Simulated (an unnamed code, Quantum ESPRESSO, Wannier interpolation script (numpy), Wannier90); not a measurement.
# Ni: anomalous Hall and Nernst conductivities from Wannier functions, part 2 of 2

How large a transverse current does the Berry curvature of Ni drive, and how does it follow the filling?

Quantum ESPRESSO and Wannier90; PBE, plane waves, spinors with spin–orbit coupling; Wannier interpolation.

So far. Step 10 (Interpolation on dense meshes): On the meshes from coarse to fine the spin Hall component z:xy at 300 K reads 1261, 1288 and 1269 (hbar/e) S/cm. The last step changes it by about 1 %, so at the Fermi energy the sum has settled for this model.

## Step 10: Interpolation on dense meshes (continued)

Touching points found near the Fermi energy:

```
     k1       k2       k3  lower band of the model  E - EF (eV)  Chern number (0: line or unresolved)
 0.1039   0.1039  -0.2638                       11       -0.023                                     0
-0.1039  -0.1039   0.2638                       11       -0.023                                     0
 0.4686    0.464  -0.0674                        8        0.031                                     0
 0.4646   0.4679  -0.0675                        8        0.031                                     0
-0.3555  -0.3555        0                       11       -0.065                                    -1
-0.3677  -0.3677  -0.2638                       11       -0.023                                     0
 0.3555   0.3555        0                       11       -0.065                                     1
 0.3677   0.3677   0.2638                       11       -0.023                                     0
-0.1039  -0.3677        0                       11       -0.023                                     0
-0.3677  -0.1039        0                       11       -0.023                                     0
-0.0096   0.3774   0.3871                       10         0.08                                    -1
 0.3774  -0.0096   0.3871                       10         0.08                                    -1
 0.1039   0.3677        0                       11       -0.023                                     0
 0.3677   0.1039        0                       11       -0.023                                     0
 0.3759   0.3759        0                       10       -0.028                                    -1
 0.4617  -0.4716  -0.0099                        8        0.031                                     0
-0.4716   0.4617  -0.0099                        8        0.031                                     0
-0.0617  -0.3522  -0.4139                        9       -0.192                                     0
-0.3522  -0.0617  -0.4139                        9       -0.192                                     0
-0.0486   0.4514     -0.5                        8        0.016                                    -1
 0.4514  -0.0486     -0.5                        8        0.016                                    -1
-0.4514   0.0486     -0.5                        8        0.016                                     1
 0.0486  -0.4514     -0.5                        8        0.016                                     1
 0.4641  -0.4685  -0.0044                        8        0.031                                     0
-0.4685   0.4641  -0.0044                        8        0.031                                     0
-0.3759  -0.3759        0                       10       -0.028                                     1
-0.0345  -0.3981  -0.3873                        9       -0.108                                    -1
-0.3981  -0.0345  -0.3873                        9       -0.108                                    -1
 0.3598  -0.0541   0.3057                        9       -0.147                                     0
-0.0541   0.3598   0.3057                        9       -0.147                                     0
-0.4574    -0.48   0.0627                        8        0.033                                     0
-0.3528   0.0107  -0.3873                        9       -0.108                                     1
 0.0107  -0.3528  -0.3873                        9       -0.108                                     1
 0.3528  -0.0107   0.3873                        9       -0.108                                    -1
-0.0107   0.3528   0.3873                        9       -0.108                                    -1
 0.3981   0.0107   0.3635                        9       -0.108                                     1
 0.0107   0.3981   0.3635                        9       -0.108                                     1
-0.0051  -0.3835  -0.3886                        8       -0.068                                     0
-0.3835  -0.0051  -0.3886                        8       -0.068                                     0
```

## Step 11: Spin Hall conductivity by postw90

postw90 gives one component by its own formula, as a check of size and sign.

File w.win:

```
(the same file with)
berry = true
berry_task = shc
shc_method = qiao
berry_kmesh = 63 63 63
shc_alpha = 1
shc_beta = 2
shc_gamma = 3
kubo_adpt_smr = false
kubo_smr_fixed_en_width = 0.02
fermi_energy_min = 17.5048
fermi_energy_max = 19.5048
fermi_energy_step = 0.1
```

The run is started by

```bash
$ OMP_NUM_THREADS=1 mpirun -n 16 postw90.x w > shc.out
```

T = 0 K, mesh [63, 63, 63]. Spin Hall conductivity, z:xy against shift of the Fermi energy, zero at the Fermi energy typed for the model:

| shift of the Fermi energy (eV) | spin Hall conductivity, z:xy ((hbar/e) S/cm) |
| --- | --- |
| -1.000 | 62.7 |
| -0.900 | 825 |
| -0.800 | 1253 |
| -0.700 | 704 |
| -0.600 | 217 |
| -0.500 | 199 |
| -0.400 | 266 |
| -0.300 | 296 |
| -0.200 | 488 |
| -0.100 | 766 |
| 0.000 | 1242 |
| 0.100 | 1090 |
| 0.200 | 954 |
| 0.300 | 569 |
| 0.400 | 342 |
| 0.500 | 230 |
| 0.600 | 184 |
| 0.700 | 154 |
| 0.800 | 130 |
| 0.900 | 113 |
| 1.000 | 97.9 |

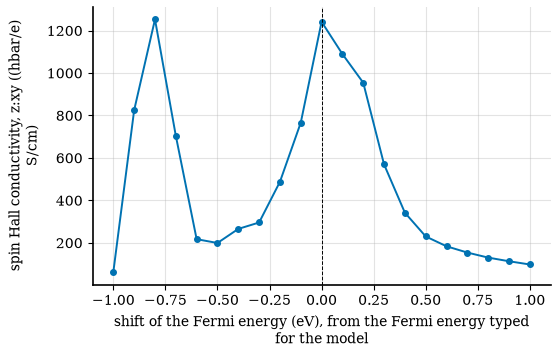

Spin Hall conductivity, z:xy, plotted against shift of the Fermi energy.

The scan is centred on the Fermi energy typed for the model. At zero temperature and on this coarse mesh it is a rough check: at zero shift it gives 1242, and the dense sum at 300 K gave 1269 for this component.

## Step 12: A check by hand

The volume an atom is 10.94 Å³, and its cube root, d = 2.22 Å, serves as a length scale. One conductance quantum over that length gives (e²/h)/d = 3.874×10⁻⁵ S / 2.22×10⁻⁸ cm = 1745 S/cm. The computed 2138 S/cm is 1.23 of that. For a sample with a resistivity of 50 μΩ cm (σ = 2×10⁴ S/cm, a value assumed for the example) the Hall angle would be 2138/20000 = 11 %.

## Step 13: What came out

```yaml
state: ferromagnetic
anomalous_hall_conductivity_at_300_k_yz_zx_xy: 0, 0, 2138 S/cm
anomalous_nernst_conductivity_at_300_k: 0, 0, 0.75 A/(m K), in doubt
spin_hall_conductivity_z_xy_spin_current_field_at_300_k: 1269 (hbar/e) S/cm
wannier_functions: 18, miss along the path 13 meV r.m.s. near the Fermi energy
```

**Reading.** At 300 K the intrinsic Hall conductivity along the spin axis is 2138 S/cm. The spin Hall conductivity z:xy is 1269 (hbar/e) S/cm, of the size found in the strongest spin Hall conductors. Within ±1.0 eV this spin Hall component is largest in size, about 1269, with the Fermi energy shifted by 0.00 eV; away from zero shift the mesh wasn't checked. In doubt: the Nernst value (not converged in the mesh). A shift of the Fermi energy by ±0.1 eV moves the largest component between 1418 and 2138 S/cm. The curvature is concentrated in small spots (up to 502 Å² on the map), which is why the sums need dense meshes. The search found 18 touching points with a Chern number within 0.2 eV of the Fermi energy; their charges sum to -2, so the list is not whole. In the results only the spin Hall component with the spin along the moments is given; where spin–orbit splittings are small, it also hangs on the damping of close pairs (0.02 eV here). Only the intrinsic part is computed; wherever there are carriers, scattering adds side-jump and skew parts of either sign. The typed magnetic state was kept.

Computed beside measured (counted along the magnetisation):

```
run  computed (S/cm)  measured  ratio
PBE            -2138      -646   3.31
```

How well it matches: The last run gives 3.31 of the measured value, a clear miss. The cited paper computes -2203 S/cm itself, close to the value here, so the miss is not peculiar to this run. The direction of the moments in the measurement isn't matched here. Measured values hold side-jump and skew-scattering parts, disorder and temperature, and differ between samples; the intrinsic part is sensitive to where the functional puts states near the Fermi energy.

[Logs and program files are shortened in this print: banners, set-up blocks, solver, clock and traceback lines can be left out without a mark of their own.]

[Logs are printed without paths, hosts, clocks, repeated set-up lines and the standing remarks that a program may print on its own settings, such as how far it seeks lower states.]

[Hosts, paths, dates, database ids (printed as entryN), source tags and the programs' standing remarks are cut or masked in the printed files.]

[Where a cell is said to come from a database of computed structures, the database is the Materials Project.]

[Lattice constants of own cells that a recipe calls measured were typed without a cited source.]

[This study's Quantum ESPRESSO runs used version 7.5.]
